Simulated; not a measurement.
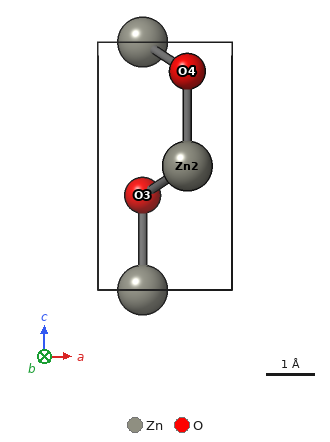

**Figure 1.** The input geometry (ball-and-stick view of the cell of the calculation, along the b axis; atoms are numbered from 1 in the order of the input). Near neighbours in the crystal (not all of them lie inside the picture): Zn has 4 O at 1.97 to 1.99 Å; O has 4 Zn at 1.97 to 1.99 Å.

**Geometry relaxation of ZnO**

System: ZnO (4 atoms in the cell).
Method: DFT, r2SCAN, plane-wave PAW, default files, scalar-relativistic, no spin polarisation.

The structure derives from an entry of the Crystallography Open Database. It belongs to a series of runs on one base structure; here: functional r2SCAN, ions relaxed at fixed cell. Figures and captions count atoms from 1; the log counts them from 0 in places.

The input:
```yaml
crystal:
  lattice:
    - [3.2494, 0.0, 0.0]
    - [-1.6247, 2.8140629471, 0.0]
    - [0.0, 0.0, 5.2038]
  atoms:
    - { symbol: Zn, position: [0.3333333333, 0.6666666667, 0.0] }
    - { symbol: Zn, position: [0.6666666667, 0.3333333333, 0.5] }
    - { symbol: O, position: [0.3333333333, 0.6666666667, 0.3821] }
    - { symbol: O, position: [0.6666666667, 0.3333333333, 0.8821] }
kpoints:
  mp_grid: { grid: [12, 12, 7] }
scf:
  occupations: { method: fermi_dirac, width: 0.01 }
hamiltonian:
  xc: r2scan
  pseudopotentials: { kind: paw }
output:
  forces: true
  stress: true
  populations: true
  efg:
    quadrupole_moments_barn: { Zn: 0.122, O: -0.02558 }
    contact_densities: true
relax:
  f_tol: 0.02
  max_steps: 60
```

Run on 1 thread of Arm Neoverse N1, 54 GiB of memory available, shared host.

Launch command:
```bash
dft run input.yaml --threads 1 --pin off --max-ram 3072MiB --backend cpu --events-out ev --progress --plain --runs-dir out
```

The program's output:
```
Warning: output.stress: scf.convergence.dr2_threshold = 1e-7 eV (the SCF's general default) is looser than the 4e-10 eV advised for a printed stress (1e-10 eV for each atom of the cell: 4). What an SCF threshold leaves in a stress goes as its square root, and in the free energy as the threshold itself, and one threshold admits the most on a small cell: of the crystals measured, under no hybrid functional and no lock of the moments, on runs that ended without the residual-converged pass, on stresses that held no estimate of that error, the worst erred by over 100 MPa in a component at 1e-7 eV an atom and by under 5 at 1e-10. Every solve of this run answers to scf.convergence.dr2_threshold, and the tensor of one is reported: a single SCF on the reported geometry and on this run's grids (its basis.xc_grid and basis.ecutrho_ratio typed), with scf.convergence.dr2_threshold at 4e-10 eV or tighter, prints it and tightens no other solve. Else set scf.convergence.dr2_threshold to 4e-10 eV or tighter. The threshold is an SCF's pass mark: one that does not reach it within its budget of iterations ends unconverged, or closes short of it on a stop that the run arms, and scf.convergence.dr2_threshold's page says what that costs each kind of run
Engine: dft, aarch64-unknown-linux-gnu
Pseudopotentials: kind: paw
Pseudopotential: Zn, paw, valence charge 12, recommended cutoff 500 eV (meta_gga), Zn.paw
Pseudopotential: O, paw, valence charge 6, recommended cutoff 500 eV (meta_gga), O.paw
Functional definition: r2SCAN
  parameter k0 = 0.174
  parameter k1 = 0.065
  parameter a1 = 4.9479
  exchange = r2scan_x(k0 = k0, k1 = k1, a1 = a1)
  correlation = r2scan_c
Crystal: 4 atoms, lattice volume = 47.584 Å³
Basis set: ecut = 500 eV, 1201 PW (Γ), exchange–correlation on 96×96×160 points (64 copies of the dense FFT grid, shifted against one another)
Bands: 22, of which v1, the nominal top of the filled ones, is band 18 counted from 1 (17 counted from 0)
Symmetry: 12 space group operations
Space group: P63mc (ITA 186), of the structure as read, at distance tolerance 3.6e-5 Å
k-points: 76 of 1008 (time reversal used)
Non-local potential: Zn, projectors of the file, l = 0: 2, l = 1: 2, l = 2: 3, l = 3: 1
Non-local potential: O, projectors of the file, l = 0: 2, l = 1: 2, l = 2: 1
PAW form: soft (Blöchl's): semilocal exchange-correlation on the pseudo side does not see the compensation charge
PAW frozen core: Zn, regenerated for the run's functional (the file was generated under x = pbe(κ = 0.804, μ = 0.2195149727645171), c = pbe(β = 0.06672455060314922))
PAW frozen core: O, regenerated for the run's functional (the file was generated under x = pbe(κ = 0.804, μ = 0.2195149727645171), c = pbe(β = 0.06672455060314922))
PAW one-centre angular grid: Zn, 590 points (default); XC on 261 of its mesh's 2673 points in the sphere
PAW one-centre angular grid: O, 302 points (default); XC on 160 Gauss nodes
Initial density: superposition of atomic densities (neutral atoms: chi_scale 0, normalization atom), corrected by the library's trained network
Initial wavefunctions: pseudopotential atomic-orbital guess
Functional: x = r2scan, c = r2scan; τ floored in thin density (d = 2e-4 eV/Å³)
SCF iter   1: F=—  HF=-7789.831453 eV  |F-HF|=—  |Δ(HF+E_count)|=         —  Δρ=2.02e-2  dr2=9.47e-2  dr2_τ=9.84e-2  ethr=1.77e-3  ⟨swp⟩=5.9  Hψ=7594  notcnv=0
preconditioner: auto → Resta (q_TF=auto, 2.604 Å⁻¹)  ε∞=6.6  [insulator: Δε(μ)=1.376 eV  Ē_g=13.664 eV  σ=0.010 eV  W_gap=1.00  n_scr=22 (ndim 8)  ℏωp=32.3 eV  f_vac=0.036  D(μ)=0.00/eV (n_scr^D=0)  ε∞_Penn≈6.6]
SCF iter   2: F=—  HF=-7789.854932 eV  |F-HF|=—  |Δ(HF+E_count)|=   2.35e-2  Δρ=4.93e-3  dr2=9.38e-3  dr2_τ=6.73e-4  ethr=2.63e-4  ⟨swp⟩=2.6  Hψ=3849  notcnv=0
SCF iter   3: F=—  HF=-7789.852333 eV  |F-HF|=—  |Δ(HF+E_count)|=   2.60e-3  Δρ=4.76e-3  dr2=5.39e-3  dr2_τ=2.13e-4  ethr=2.60e-5  ⟨swp⟩=2.1  Hψ=3198  notcnv=0
SCF iter   4: F=—  HF=-7789.851140 eV  |F-HF|=—  |Δ(HF+E_count)|=   1.19e-3  Δρ=5.47e-4  dr2=1.15e-4  dr2_τ=2.73e-5  ethr=1.50e-5  ⟨swp⟩=3.0  Hψ=3151  notcnv=0
SCF iter   5: F=—  HF=-7789.851217 eV  |F-HF|=—  |Δ(HF+E_count)|=   7.65e-5  Δρ=2.95e-4  dr2=2.41e-5  dr2_τ=2.08e-6  ethr=3.20e-7  ⟨swp⟩=2.4  Hψ=3010  notcnv=0
SCF iter   6: F=-7789.851240 eV  HF=-7789.851240 eV  |F-HF|=1.02e-7  |Δ(HF+E_count)|=   2.32e-5  Δρ=4.67e-5  dr2=1.23e-6  dr2_τ=1.89e-8  ethr=2.78e-8  ⟨swp⟩=4.5  Hψ=6321  notcnv=0
SCF 1 converged in 6 iterations: F = -7789.851240 eV  dr2 = 1.23e-6
  greatest PAW one-centre occupation: 0.987 electrons in one spin orbital (limit 2), on the Zn atom at site 0 (counted from 0), in its partial waves of l = 2
relax step   1: F+E_penalty+E_count = -7789.85124006 eV  Δ(F+E_penalty+E_count) = +0.000e0 eV  max|allowed force component| = 3.163e-2 eV/Å  Δτ_max = 0.0000 Å  (6 SCF iters, dr2 threshold 1.00e-5 eV, accepted)
Initial density: handed on by an earlier stage of this run
Initial wavefunctions: those handed on with the density
iter 1 solved again at ethr=1.32e-8 eV; its pass at ethr=3.10e-3 eV (dr2=4.75e-6 eV) is discarded
SCF iter   1: F=—  HF=-7789.851291 eV  |F-HF|=—  |Δ(HF+E_count)|=         —  Δρ=1.39e-4  dr2=4.79e-6  dr2_τ=2.24e-5  ethr=1.32e-8  ⟨swp⟩=1.7  Hψ=5311  notcnv=0
preconditioner: auto → Resta (q_TF=auto, 2.604 Å⁻¹)  ε∞=6.8  [insulator: Δε(μ)=1.233 eV  Ē_g=13.450 eV  σ=0.010 eV  W_gap=1.00  n_scr=22 (ndim 8)  ℏωp=32.3 eV  f_vac=0.039  D(μ)=0.00/eV (n_scr^D=0)  ε∞_Penn≈6.8]
SCF iter   2: F=—  HF=-7789.851294 eV  |F-HF|=—  |Δ(HF+E_count)|=   2.66e-6  Δρ=6.71e-5  dr2=1.09e-6  dr2_τ=5.90e-8  ethr=1.32e-8  ⟨swp⟩=2.0  Hψ=2987  notcnv=0
SCF iter   3: F=—  HF=-7789.851294 eV  |F-HF|=—  |Δ(HF+E_count)|=   2.26e-7  Δρ=1.45e-5  dr2=1.10e-7  dr2_τ=1.12e-8  ethr=3.01e-9  ⟨swp⟩=2.1  Hψ=2769  notcnv=0
SCF iter   4: F=-7789.851294 eV  HF=-7789.851294 eV  |F-HF|=3.06e-8  |Δ(HF+E_count)|=   2.82e-8  Δρ=1.08e-5  dr2=3.95e-8  dr2_τ=2.32e-9  ethr=2.78e-10  ⟨swp⟩=4.4  Hψ=6246  notcnv=0
SCF 2 converged in 4 iterations: F = -7789.851294 eV  dr2 = 3.95e-8
  greatest PAW one-centre occupation: 0.987 electrons in one spin orbital (limit 2), on the Zn atom at site 1 (counted from 0), in its partial waves of l = 2
relax step   2: F+E_penalty+E_count = -7789.85129414 eV  Δ(F+E_penalty+E_count) = -5.408e-5 eV  max|allowed force component| = 2.585e-2 eV/Å  Δτ_max = 0.0005 Å  (4 SCF iters, accepted)
SCF iter   1: F=—  HF=-7789.851355 eV  |F-HF|=—  |Δ(HF+E_count)|=         —  Δρ=5.90e-4  dr2=7.39e-5  dr2_τ=4.45e-4  ethr=2.66e-6  ⟨swp⟩=3.2  Hψ=4863  notcnv=0
SCF iter   2: F=—  HF=-7789.851401 eV  |F-HF|=—  |Δ(HF+E_count)|=   4.57e-5  Δρ=2.56e-4  dr2=1.37e-5  dr2_τ=7.64e-7  ethr=2.05e-7  ⟨swp⟩=2.0  Hψ=3902  notcnv=0
SCF iter   3: F=—  HF=-7789.851400 eV  |F-HF|=—  |Δ(HF+E_count)|=   1.06e-6  Δρ=4.08e-5  dr2=4.39e-7  dr2_τ=5.44e-8  ethr=3.80e-8  ⟨swp⟩=2.1  Hψ=2650  notcnv=0
SCF iter   4: F=-7789.851401 eV  HF=-7789.851401 eV  |F-HF|=1.72e-8  |Δ(HF+E_count)|=   7.21e-7  Δρ=1.79e-5  dr2=9.61e-8  dr2_τ=4.77e-9  ethr=2.78e-10  ⟨swp⟩=4.9  Hψ=6884  notcnv=0
SCF 3 converged in 4 iterations: F = -7789.851401 eV  dr2 = 9.61e-8
relax step   3: F+E_penalty+E_count = -7789.85140076 eV  Δ(F+E_penalty+E_count) = -1.066e-4 eV  max|allowed force component| = 6.033e-4 eV/Å  Δτ_max = 0.0021 Å  (4 SCF iters, accepted)
NSCF: frozen V_eff on 76 k-points
the band table was solved once a step of the walk had ended and its energy, with any forces and stress, was formed, with the checks that follow a solve (8932 applications of the Hamiltonian). They found nothing against the state; the energy, forces and stress were not computed again (output.eigenvalues in the input reference)
iter 1 solved again at ethr=2.67e-10 eV; its pass at ethr=3.10e-3 eV (dr2=9.61e-8 eV) is discarded
SCF iter   1: F=—  HF=-7789.851401 eV  |F-HF|=—  |Δ(HF+E_count)|=         —  Δρ=1.79e-5  dr2=9.61e-8  dr2_τ=4.77e-9  ethr=2.67e-10  ⟨swp⟩=1.0  Hψ=7161  notcnv=0
preconditioner: auto → Resta (q_TF=auto, 2.604 Å⁻¹)  ε∞=6.8  [insulator: Δε(μ)=1.234 eV  Ē_g=13.449 eV  σ=0.010 eV  W_gap=1.00  n_scr=22 (ndim 8)  ℏωp=32.3 eV  f_vac=0.039  D(μ)=0.00/eV (n_scr^D=0)  ε∞_Penn≈6.8]
SCF iter   2: F=-7789.851401 eV  HF=-7789.851401 eV  |F-HF|=1.09e-8  |Δ(HF+E_count)|=   1.04e-8  Δρ=1.01e-5  dr2=3.60e-8  dr2_τ=1.85e-9  ethr=2.67e-10  ⟨swp⟩=4.3  Hψ=6079  notcnv=0
SCF 4 converged in 2 iterations: F = -7789.851401 eV  dr2 = 3.60e-8
```

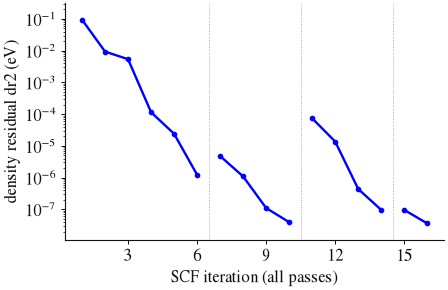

**Figure 2.** Convergence of the self-consistent field: density residual dr2 against the SCF iteration. Dotted lines part the SCF passes that the log prints in full.

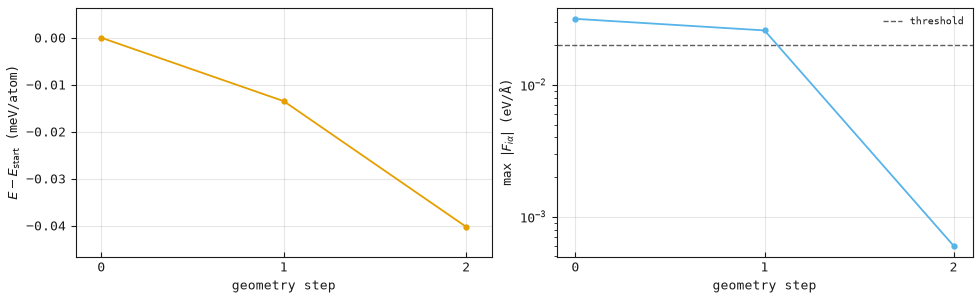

**Figure 3.** Progress of the relaxation, step by step (the first geometry is step 0 here and step 1 in the log). The energy falls by next to nothing (0.0 meV per atom) in 2 geometry steps. The largest force component goes from 0.032 to 0.0006 eV/Å. The atoms keep their places (all moves are under 0.005 Å). The lattice vectors keep their values. Distances before and after: Zn1–O3 1.988 → 1.983 Å. The space group stays P6_3mc (No. 186). (Atoms are counted from 1 in the order of the input.)

```
NSCF: frozen V_eff on 76 k-points
the band table was solved once a step of the walk had ended and its energy, with any forces and stress, was formed, with the checks that follow a solve (7993 applications of the Hamiltonian). They found nothing against the state; the energy, forces and stress were not computed again (output.eigenvalues in the input reference)
SCF converged after 2 iterations
Free energy (F): -7789.851401 eV
Harris-Foulkes:  -7789.851401 eV  (|F-HF|=1.09e-8)
Internal energy: -7789.851401 eV  (E = F + TS)
E sigma→0 (E₀):  -7789.851401 eV
Fermi energy:    7.475517 eV
--- Per-component energies (eV) ---
  E_band       = 46.596010
  E_kinetic    = 612.399941
  E_local      = -4017.253032  (includes V_loc(G=0)·N_el)
  E_nonlocal   = 1342.574752
  E_hartree    = 1657.489834
  E_xc         = -392.587809
  E_vxc        = -315.532066  (∫ρ·V_xc dr)
  E_paw        = -4029.122244  (= ΣΔE_a)
  E_vpaw       = -909.717102  (= ΣTr[D̂ρ^β])
  E_aug_tail   = 0.001815  (compensation charges beyond the density's cutoff)
  E_vtau       = 19.144335  (kinetic-family band-sum trace: ∫τ·v_τ [+ j·A + Jᵃ·Aᵃ] dr)
  E_ewald      = -2962.925537
  E_core_change = -0.429119  (= ΣΔE_core)
  E_smearing   = -0.000000  (= −TS)
  E_closure    = 0.000000  (closes the sum)
  Σ components = -7789.851401   (vs F -7789.851401, Δ=0.00e0)
--- Forces (eV/Å), atoms counted from 1 ---
  atom   1  Zn     0.00000000     0.00000000    -0.00057983
  atom   2  Zn     0.00000000    -0.00000000    -0.00057983
  atom   3  O     -0.00000000     0.00000000     0.00047907
  atom   4  O      0.00000000     0.00000000     0.00047907
  max |Σ_I F_I| component: 2.02e-4 eV/Å
--- Stress (GPa, compression-positive) ---
       -1.306938      -0.000000      -0.000000
        0.000000      -1.306938       0.000000
       -0.000000       0.000000      -0.648719
  P = ⅓ Tr σ = -1.0875 GPa (-10.875 kbar)
--- PAW observables at the nuclei: V_zz in 10²¹ V/m², potentials from the cell's mean, atoms counted from 1 ---
  atom   1  Zn V_zz =    +0.548088   η = 0.0000   by run symmetry: allowed   C_q = +1.6168 MHz
            electrostatic potential = -3945.692759 V   contact ρ = 166435.381100 e/Å³
  atom   2  Zn V_zz =    +0.548088   η = 0.0000   by run symmetry: allowed   C_q = +1.6168 MHz
            electrostatic potential = -3945.692759 V   contact ρ = 166435.381100 e/Å³
  atom   3  O  V_zz =    -0.278430   η = 0.0000   by run symmetry: allowed   C_q = +0.1722 MHz
            electrostatic potential = -623.817081 V   contact ρ = 2151.646332 e/Å³
  atom   4  O  V_zz =    -0.278430   η = 0.0000   by run symmetry: allowed   C_q = +0.1722 MHz
            electrostatic potential = -623.817081 V   contact ρ = 2151.646332 e/Å³
--- Band table (eV; the first three rows and the last of 76) ---
  k-point 0: bands = ["-12.2078", "-11.5116", "1.0364", "1.0364", "1.1115", "1.2082", "1.2372", "1.2372", "2.2820", "2.2820", "2.4892", "2.4892", "2.7647", "6.0469", "6.0469", "6.7635", "6.8549", "6.8549", "8.0886", "12.6925", "15.7119", "20.5310"]
  k-point 1: bands = ["-12.1749", "-11.5477", "1.0418", "1.0418", "1.0751", "1.1072", "1.2221", "1.2221", "2.2961", "2.2961", "2.4834", "2.4834", "3.0099", "6.0879", "6.0879", "6.3710", "6.8161", "6.8161", "8.5517", "12.4988", "15.8839", "20.5300"]
  k-point 2: bands = ["-12.0819", "-11.6480", "0.9502", "0.9873", "1.0593", "1.0593", "1.1831", "1.1831", "2.3336", "2.3336", "2.4642", "2.4642", "3.5771", "5.6976", "6.2023", "6.2023", "6.7065", "6.7065", "9.4058", "11.9727", "16.3800", "19.6633"]
  k-point 75: bands = ["-11.3890", "-11.3890", "1.0831", "1.0831", "1.2144", "1.3581", "1.8355", "1.8355", "2.2783", "2.3040", "2.7823", "2.7823", "3.1383", "3.1383", "3.9104", "4.3397", "5.5728", "5.5728", "15.3332", "15.4271", "15.5348", "15.5348"]
--- Relaxed structure (3 steps of the walk, 3 accepted, 0 SCFs on fresh bases) ---
  F+E_penalty+E_count = -7789.85140076 eV   max|allowed force component| = 6.033e-4 eV/Å
  atoms:
    - { symbol: Zn, position: [0.33333333333333337, 0.6666666666666667, 0.000488784959020399] }
    - { symbol: Zn, position: [0.6666666666666667, 0.33333333333333337, 0.5004887849590204] }
    - { symbol: O, position: [0.33333333333333337, 0.6666666666666667, 0.3816112150409796] }
    - { symbol: O, position: [0.6666666666666667, 0.33333333333333337, 0.8816112150409796] }
--- Löwdin populations: 4 sites ---
  site symbol       q [e]
     0     Zn     10.5421
     1     Zn     10.5421
     2      O      7.2906
     3      O      7.2906
  spilling = 0.009293 (of n_electrons = 36.000000)
```

File populations.tsv:
```
# site	symbol	l	j	q
# orbitals = lowdin
# n_electrons = 36.000000
# spilling = 0.009293
0	Zn	0_4S	-	0.564162
0	Zn	2_3D	-	9.977927
1	Zn	0_4S	-	0.564162
1	Zn	2_3D	-	9.977927
2	O	0_2S	-	1.873059
2	O	1_2P	-	5.417586
3	O	0_2S	-	1.873059
3	O	1_2P	-	5.417586
```

Trajectory as extended XYZ (Å, eV, eV/Å), 3 frames, from step=1 to step=3:
```
4
Lattice="3.2494 0.0000 0.0000 -1.6247 2.8141 0.0000 0.0000 0.0000 5.2038" Properties=species:S:1:pos:R:3:forces:R:3 step=1 energy=-7789.85124
Zn    0.0000    1.8760    0.0000    0.0000   0.0000   0.0316
Zn    1.6247    0.9380    2.6019    0.0000   0.0000   0.0316
O     0.0000    1.8760    1.9884    0.0000   0.0000  -0.0317
O     1.6247    0.9380    4.5903    0.0000   0.0000  -0.0317
4
Lattice="3.2494 0.0000 0.0000 -1.6247 2.8141 0.0000 0.0000 0.0000 5.2038" Properties=species:S:1:pos:R:3:forces:R:3 step=2 energy=-7789.85129
Zn    0.0000    1.8760    0.0005    0.0000   0.0000   0.0258
Zn    1.6247    0.9380    2.6024    0.0000   0.0000   0.0258
O     0.0000    1.8760    1.9879    0.0000   0.0000  -0.0259
O     1.6247    0.9380    4.5898    0.0000   0.0000  -0.0259
4
Lattice="3.2494 0.0000 0.0000 -1.6247 2.8141 0.0000 0.0000 0.0000 5.2038" Properties=species:S:1:pos:R:3:forces:R:3 step=3 energy=-7789.85140
Zn    0.0000    1.8760    0.0025    0.0000   0.0000  -0.0007
Zn    1.6247    0.9380    2.6044    0.0000   0.0000  -0.0007
O     0.0000    1.8760    1.9858    0.0000   0.0000   0.0005
O     1.6247    0.9380    4.5877    0.0000   0.0000   0.0005
```

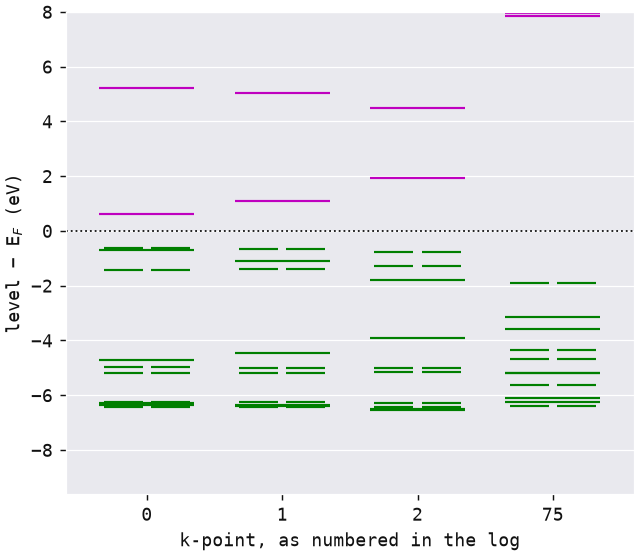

**Figure 4.** Kohn–Sham levels near the Fermi level (dotted) at the few k-points that the log prints; levels within 0.02 eV of each other stand side by side. Among these points the highest filled and lowest empty levels are 1.23 eV apart, which is the gap on the mesh.

Results in brief:

- outcome: converged
- space group (tolerance 0.01 Å): P6₃mc (186)
- electrons treated: 36
- free energy: −7789.8514 eV
- Fermi energy: 7.476 eV
- gap on the k-point mesh: 1.23 eV
- pressure: −1.09 GPa
- final volume: 47.58 Å³
- field gradient V_zz (10²¹ V/m²): Zn 0.55, Zn 0.55, O −0.28, O −0.28
- largest force (length of the vector) at the end: 0.001 eV/Å
- final cell: a = 3.249 Å, b = 3.249 Å, c = 5.204 Å, α = 90.00°, β = 90.00°, γ = 120.00°
- wall time: 1.7 min
- peak memory: 0.55 GiB

Remarks:

Warnings of the run: the SCF threshold is looser than advised for the printed stress.
